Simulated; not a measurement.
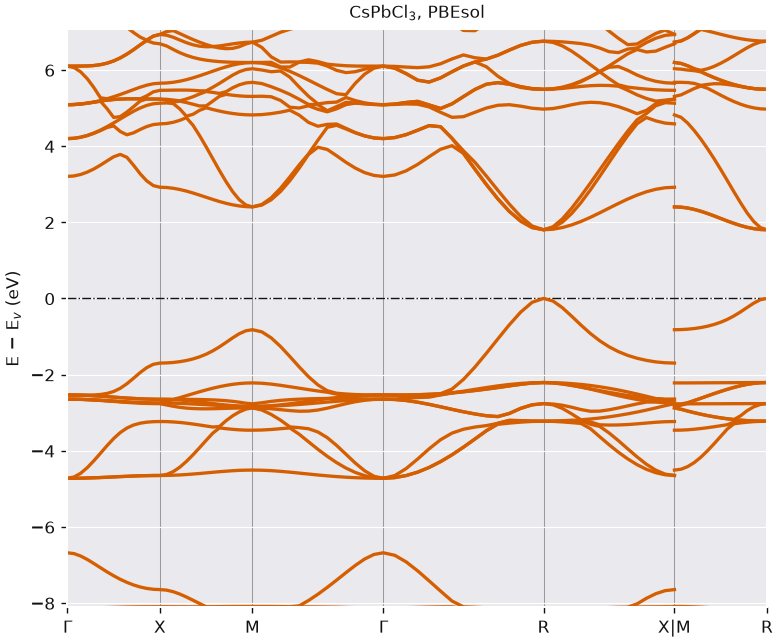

Band structure. Energies are counted from the top of the valence band.

System: cubic perovskite-type CsPbCl$_{3}$, space group Pm-3m (No. 221), 5 atoms in the cell; cubic a = 5.605 Å.

Method: PBEsol, built-in PAW, no spin polarisation, no spin-orbit coupling, 5×5×5 k mesh, 420 eV cutoff, Fermi-Dirac smearing of 0.05 eV.

Read off the fundamental gap and say whether it is direct.

Answer. The material is gapped. The gap along this path is 1.80 eV and direct: both edges lie at R.

What are the direct gaps at Γ, X and M?

Answer. The direct gaps are 5.74 eV at Γ, 4.62 eV at X and 3.23 eV at M.

How many bands meet at the valence-band top?

Answer. The top valence level at R is a single band, not degenerate (spin aside).

Spin-orbit coupling is left out, which matters for Pb. The PAW data sets were made with another functional. CsPbCl3 is cubic only at high temperature; at room temperature it is distorted.

Time and hardware: the PBEsol band structure behind this (5 atoms in its input) took 11 s (wall time) on 2 threads of Intel Xeon Platinum 8488C (Sapphire Rapids), with a peak memory of 0.61 GiB. The host was shared, and the program was a development build.
